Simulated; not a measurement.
# Run report: TaBr₂, single-point calculation

- system: TaBr₂ (I4/mmm, 3 atoms in the cell)
- method: DFT PBE, scalar-relativistic, plane waves, PAW, spin-polarised

The structure was made by a generator, so it may or may not be a known phase. Figures and captions count atoms from 1; the log counts them from 0 in places.

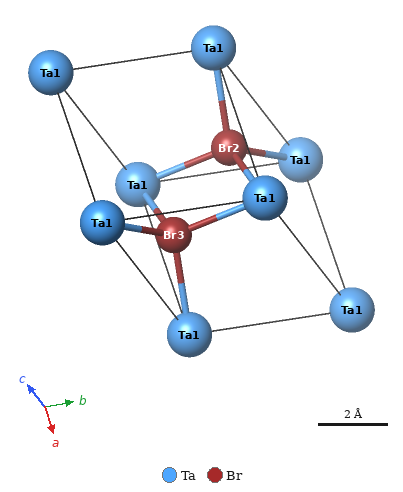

Fig. 1: The input geometry (ball-and-stick view of the cell of the calculation, seen at an oblique angle; atoms are numbered from 1 in the order of the input).

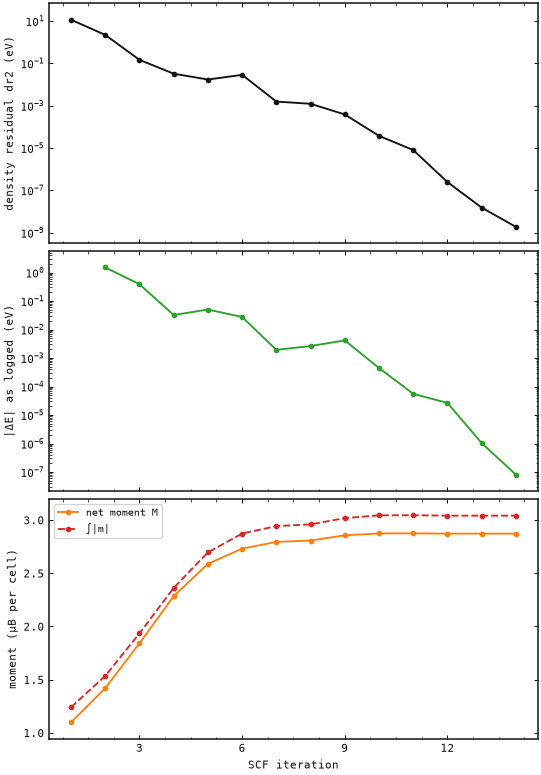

Fig. 2: Convergence of the self-consistent field: density residual dr2, size of the energy change and magnetic moment against the SCF iteration. The residual falls almost steadily, with no more than small rises. The net moment goes from 1.1 to 2.9 μB per cell.

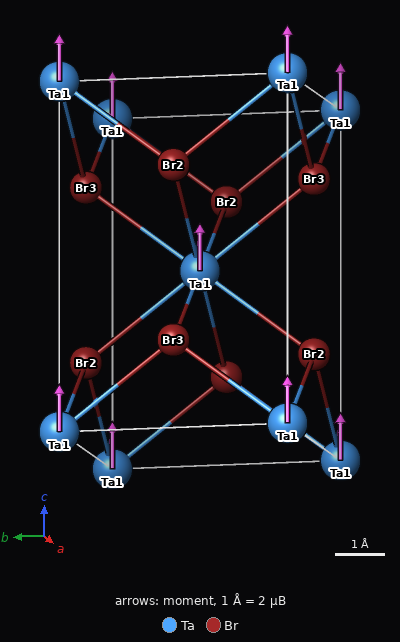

Fig. 3: Magnetic moments of the sites as pink arrows (ball-and-stick view of the cell 2 times as large as that of the calculation, set on its symmetry axes, seen at an oblique angle; atoms are numbered from 1 in the order of the input); small moments hardly show. The run is collinear, so the axis drawn is arbitrary. Site moments: Ta1 (2.04 μB). They are counted near the atoms and needn't add up to the moment of the cell.

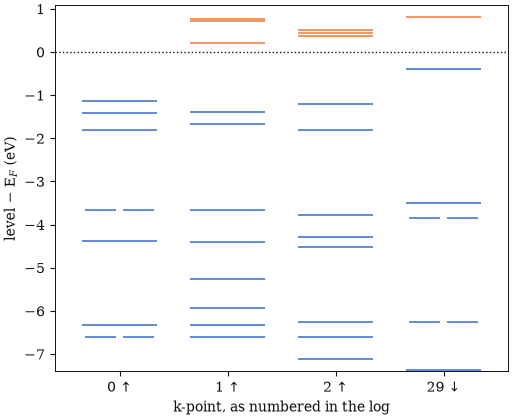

Fig. 4: Kohn–Sham levels near the Fermi level (dotted) at the few k-points that the log prints; levels within 0.02 eV of each other stand side by side. The system is metallic on the full mesh.

The input that produced these results follows, with the program's output.

### Input
```yaml
crystal:
  lattice:
    - [-2.39822398, 2.39822398, 3.63609084]
    - [2.39822398, -2.39822398, 3.63609084]
    - [2.39822398, 2.39822398, -3.63609084]
  atoms:
    - { symbol: Ta, position: [0.0, 0.0, 0.0], spin: 1.0 }
    - { symbol: Br, position: [0.25, 0.75, 0.5] }
    - { symbol: Br, position: [0.75, 0.25, 0.5] }
basis:
  ecutwfc: 420
kpoints:
  mp_grid: { grid: [6, 6, 6] }
hamiltonian:
  xc: pbe
scf:
  occupations: { method: gaussian, width: 0.1 }
  lower_state_search: "off"
output:
  forces: true
  stress: true
  eigenvalues: true
  populations: true
magnetization:
  spin_polarized: true
```

Launched with:
```bash
dft run input.yaml --threads 1 --pin off --max-ram 2560MiB --backend cpu --events-out ev --progress --plain --runs-dir out
```

### Output
```
Engine: dft, aarch64-unknown-linux-gnu
Pseudopotentials: kind: paw
Pseudopotential: Ta, paw, valence charge 13, recommended cutoff 420 eV (normal), Ta.paw
Pseudopotential: Br, paw, valence charge 7, recommended cutoff 420 eV (normal), Br.paw
Functional definition: PBE
  parameter kappa = 0.804
  parameter beta = 0.06672455060314922
  exchange = pbe_x(kappa = kappa, mu = beta*pi^2/3)
  correlation = pbe_c(beta = beta)
Crystal: 3 atoms, lattice volume = 83.652 Å³
Basis set: ecut = 420 eV, 1625 PW (Γ), exchange–correlation on 72×72×72 points (8 copies of the dense FFT grid, shifted against one another)
Bands: 18, of which v1, the nominal top of the filled ones, is band 14 counted from 1 (13 counted from 0)
Symmetry: 16 space group operations
Space group: I4/mmm (ITA 139), of the structure as read, at distance tolerance 4.4e-5 Å
Magnetic group: BNS 139.531 (UNI 1191), of the structure as read, at distance tolerance 4.4e-5 Å
k-points: 30 of 216
Non-local potential: Ta, projectors of the file, l = 0: 3, l = 1: 2, l = 2: 2, l = 3: 1
Non-local potential: Br, projectors of the file, l = 0: 2, l = 1: 2, l = 2: 2
PAW form: soft (Blöchl's): semilocal exchange-correlation on the pseudo side does not see the compensation charge
PAW one-centre angular grid: Ta, 590 points (default); XC on 64 Gauss nodes
PAW one-centre angular grid: Br, 110 points (default); XC on 64 Gauss nodes
Initial density: superposition of atomic densities (chi_scale 0.1, normalization cell, long waves kept (reshape's long-wave potential 0.00 eV rms))
Starting moments: Σ|m| = 1 μB on 1 of 3 sites
Initial wavefunctions: pseudopotential atomic-orbital guess
Functional: x = pbe(κ = 0.804, μ = 0.2195149727645171), c = pbe(β = 0.06672455060314922)
SCF iter   1: F=—  HF=-15499.095150 eV  |F-HF|=—  |Δ(HF+E_count)|=         —  Δρ=4.22e-2 (↑4.22e-2 ↓4.06e-2)  dr2=1.15e1  dr2_m=1.29e-1  M=1.098 μB ∫|m|=1.240 μB  β_m=1.00  ethr=3.10e-3  ⟨swp⟩=6.1  Hψ=5458  notcnv=0
preconditioner: auto → Kerker (q_TF=auto, 2.260 Å⁻¹)  [metal: Δε(μ)=0.005 eV  Ē_g=6.724 eV  σ=0.100 eV  W_gap=0.03  n_scr=14 (ndim 8)  ℏωp=17.7 eV  f_vac=0.035  D(μ)=5.86/eV (n_scr^D=60)]
spin=Collinear: Kerker preconditioning applied to the charge; magnetization (m = ρ↑ − ρ↓) channel mixes plain (no charge-response kernel on spin).
SCF iter   2: F=—  HF=-15497.592927 eV  |F-HF|=—  |Δ(HF+E_count)|=    1.50e0  Δρ=2.39e-2 (↑2.39e-2 ↓1.47e-2)  dr2=2.20e0  dr2_m=3.49e-2  M=1.420 μB ∫|m|=1.535 μB  β_m=1.00  ethr=3.10e-3  ⟨swp⟩=3.8  Hψ=2616  notcnv=0
SCF iter   3: F=—  HF=-15497.204800 eV  |F-HF|=—  |Δ(HF+E_count)|=   3.88e-1  Δρ=1.06e-2 (↑1.06e-2 ↓5.28e-3)  dr2=1.46e-1  dr2_m=3.22e-2  M=1.841 μB ∫|m|=1.935 μB  β_m=1.00  ethr=3.10e-3  ⟨swp⟩=2.6  Hψ=1927  notcnv=0
SCF iter   4: F=—  HF=-15497.236961 eV  |F-HF|=—  |Δ(HF+E_count)|=   3.22e-2  Δρ=6.73e-3 (↑5.88e-3 ↓6.73e-3)  dr2=3.23e-2  dr2_m=2.36e-2  M=2.284 μB ∫|m|=2.362 μB  β_m=1.00  ethr=5.39e-4  ⟨swp⟩=2.4  Hψ=1907  notcnv=0
SCF iter   5: F=—  HF=-15497.287189 eV  |F-HF|=—  |Δ(HF+E_count)|=   5.02e-2  Δρ=5.45e-3 (↑5.45e-3 ↓4.11e-3)  dr2=1.72e-2  dr2_m=1.39e-2  M=2.588 μB ∫|m|=2.696 μB  β_m=1.00  ethr=1.20e-4  ⟨swp⟩=2.1  Hψ=2099  notcnv=0
SCF iter   6: F=—  HF=-15497.314715 eV  |F-HF|=—  |Δ(HF+E_count)|=   2.75e-2  Δρ=3.96e-3 (↑3.96e-3 ↓1.65e-3)  dr2=2.86e-2  dr2_m=3.81e-3  M=2.731 μB ∫|m|=2.873 μB  β_m=1.00  ethr=6.36e-5  ⟨swp⟩=2.5  Hψ=1806  notcnv=0
SCF iter   7: F=—  HF=-15497.316641 eV  |F-HF|=—  |Δ(HF+E_count)|=   1.93e-3  Δρ=1.14e-3 (↑1.14e-3 ↓8.15e-4)  dr2=1.56e-3  dr2_m=4.82e-4  M=2.794 μB ∫|m|=2.943 μB  β_m=0.30  ethr=6.36e-5  ⟨swp⟩=2.0  Hψ=1815  notcnv=0
Mixer restart at iter 7: flushing history
spin-set hold released at iteration 7 (site moments contracting): the magnetisation degrees of freedom join the quasi-Newton model from the next iteration; the mixer history was flushed
SCF iter   8: F=—  HF=-15497.319269 eV  |F-HF|=—  |Δ(HF+E_count)|=   2.63e-3  Δρ=9.76e-4 (↑9.76e-4 ↓7.02e-4)  dr2=1.23e-3  dr2_m=3.87e-4  M=2.807 μB ∫|m|=2.959 μB  β_m=0.65  ethr=5.78e-6  ⟨swp⟩=1.1  Hψ=1333  notcnv=0
SCF iter   9: F=—  HF=-15497.323425 eV  |F-HF|=—  |Δ(HF+E_count)|=   4.16e-3  Δρ=4.15e-4 (↑4.15e-4 ↓3.25e-4)  dr2=3.84e-4  dr2_m=6.21e-5  M=2.856 μB ∫|m|=3.018 μB  β_m=0.82  ethr=4.54e-6  ⟨swp⟩=2.4  Hψ=1885  notcnv=0
SCF iter  10: F=—  HF=-15497.323871 eV  |F-HF|=—  |Δ(HF+E_count)|=   4.46e-4  Δρ=7.83e-5 (↑7.83e-5 ↓7.52e-5)  dr2=3.74e-5  dr2_m=1.49e-6  M=2.874 μB ∫|m|=3.044 μB  β_m=0.91  ethr=1.42e-6  ⟨swp⟩=2.0  Hψ=1724  notcnv=0
SCF iter  11: F=—  HF=-15497.323926 eV  |F-HF|=—  |Δ(HF+E_count)|=   5.56e-5  Δρ=5.75e-5 (↑5.75e-5 ↓5.34e-5)  dr2=8.01e-6  dr2_m=1.42e-6  M=2.875 μB ∫|m|=3.045 μB  β_m=0.96  ethr=1.39e-7  ⟨swp⟩=2.2  Hψ=1525  notcnv=0
SCF iter  12: F=—  HF=-15497.323953 eV  |F-HF|=—  |Δ(HF+E_count)|=   2.66e-5  Δρ=1.05e-5 (↑9.22e-6 ↓1.05e-5)  dr2=2.46e-7  dr2_m=2.74e-8  M=2.872 μB ∫|m|=3.041 μB  β_m=0.98  ethr=2.97e-8  ⟨swp⟩=2.2  Hψ=1724  notcnv=0
iter 13 did not close the SCF: its close was put off for a magnetic moment that had not settled (scf_convergence_deferred on its scf_iter line)
SCF iter  13: F=-15497.323954 eV  HF=-15497.323954 eV  |F-HF|=5.95e-8  |Δ(HF+E_count)|=   1.04e-6  Δρ=3.90e-6 (↑3.90e-6 ↓3.17e-6)  dr2=1.52e-8  dr2_m=5.63e-9  M=2.872 μB ∫|m|=3.041 μB  β_m=0.99  ethr=3.70e-10  ⟨swp⟩=7.0  Hψ=5220  notcnv=0
SCF iter  14: F=-15497.323954 eV  HF=-15497.323954 eV  |F-HF|=4.70e-9  |Δ(HF+E_count)|=   8.14e-8  Δρ=1.28e-6 (↑1.28e-6 ↓1.15e-6)  dr2=1.88e-9  dr2_m=6.94e-10  M=2.872 μB ∫|m|=3.041 μB  ethr=5.64e-11  ⟨swp⟩=2.0  Hψ=3752  notcnv=0
SCF 1 converged in 14 iterations: F = -15497.323954 eV  dr2 = 1.88e-9
  greatest PAW one-centre occupation: 0.999 electrons in one spin orbital (limit 2), on the Ta atom at site 0 (counted from 0), in its partial waves of l = 0
SCF converged after 14 iterations
Magnetization: 2.8721 μB (14.9361 up, 12.0639 down)
Absolute magnetization: 3.0402 μB (∫|ρ↑−ρ↓|, with the PAW one-centre terms)
Spin contamination: 0.0299 ħ² per cell (⟨S²⟩ above its minimum at these occupations)
Per-site moments (μB) at R_I (Å): [(2.039520019134, 1.2413966244397934), (-0.02118436418956514, 1.2413966244397934), (-0.021184364189565194, 1.2413966244397934)]
Free energy (F): -15497.323954 eV
Harris-Foulkes:  -15497.323954 eV  (|F-HF|=4.70e-9)
Internal energy: -15497.311676 eV  (E = F + TS)
E sigma→0 (E₀):  -15497.317815 eV
Entropy (-TS):   -0.012279 eV (-4.093 meV/atom)
Fermi energy:    8.623972 eV
--- Per-component energies (eV) ---
  E_band       = -255.091917
  E_kinetic    = 629.681279
  E_local      = -1431.406077  (includes V_loc(G=0)·N_el)
  E_nonlocal   = 154.386839
  E_hartree    = 467.296845
  E_xc         = -743.596829
  E_vxc        = -406.391774  (∫ρ·V_xc dr)
  E_paw        = -12890.001171  (= ΣΔE_a)
  E_vpaw       = -135.955740  (= ΣTr[D̂ρ^β])
  E_aug_tail   = 0.000133  (compensation charges beyond the density's cutoff)
  E_ewald      = -1683.672695
  E_smearing   = -0.012279  (= −TS)
  E_closure    = 0.000000  (closes the sum)
  Σ components = -15497.323954   (vs F -15497.323954, Δ=0.00e0)
--- Forces (eV/Å), atoms counted from 1 ---
  atom   1  Ta     0.00000000     0.00000000     0.00000000
  atom   2  Br     0.00000000    -0.00000000     0.00000000
  atom   3  Br    -0.00000000     0.00000000     0.00000000
  max |Σ_I F_I| component: 1.73e-18 eV/Å
--- Stress (GPa, compression-positive) ---
       -3.391521       0.000000       0.000000
        0.000000      -3.391521      -0.000000
       -0.000000       0.000000      -8.130248
  P = ⅓ Tr σ = -4.9711 GPa (-49.711 kbar)
--- Band table (eV; the first three rows and the last of 60) ---
  k-point 0 ↑: bands = ["-61.0868", "-27.7706", "-27.7235", "-27.7235", "-9.0291", "-7.6435", "2.0299", "2.0299", "2.2968", "4.2388", "4.9711", "4.9711", "6.8254", "7.2091", "7.4822", "9.9209", "9.9209", "10.1132"]
  k-point 1 ↑: bands = ["-61.0868", "-27.7709", "-27.7247", "-27.7241", "-8.8822", "-7.7872", "2.0165", "2.3103", "2.6877", "3.3602", "4.2236", "4.9627", "6.9535", "7.2242", "8.8231", "9.3338", "9.3900", "9.7522"]
  k-point 2 ↑: bands = ["-61.0868", "-27.7715", "-27.7271", "-27.7251", "-8.5579", "-8.0490", "1.5191", "2.0203", "2.3626", "4.0985", "4.3366", "4.8471", "6.8271", "7.4179", "8.9898", "9.0717", "9.1239", "10.1128"]
  k-point 29 ↓: bands = ["-60.1652", "-26.5352", "-26.4085", "-26.4085", "-8.6032", "-7.9992", "1.2631", "2.3756", "2.3756", "4.7732", "4.7732", "5.1368", "8.2256", "9.4359", "9.9027", "10.0232", "10.0232", "12.2898"]
--- Löwdin populations: 3 sites ---
  site symbol       q [e]    m [muB]
     0     Ta     12.4751     2.8850
     1     Br      7.1816    -0.0484
     2     Br      7.1816    -0.0484
  spilling = 0.005990 (of n_electrons = 27.000000)
```

### Results in brief

- outcome: converged
- space group (tolerance 0.01 Å): I4/mmm (139)
- electrons treated: 27
- free energy: −15497.3240 eV
- Fermi energy: 8.624 eV
- gap on the k-point mesh: none (metallic)
- net moment of the cell: 2.87 μB
- integrated absolute moment: 3.04 μB
- pressure: −4.97 GPa
- largest force (length of the vector): under 0.001 eV/Å
- hardware: 1 thread of Arm Neoverse V2, 24 GiB of memory available, shared host
- wall time: 10 s
- peak memory: 0.39 GiB

### Remarks

Spin–orbit coupling is left out, which matters for Ta.
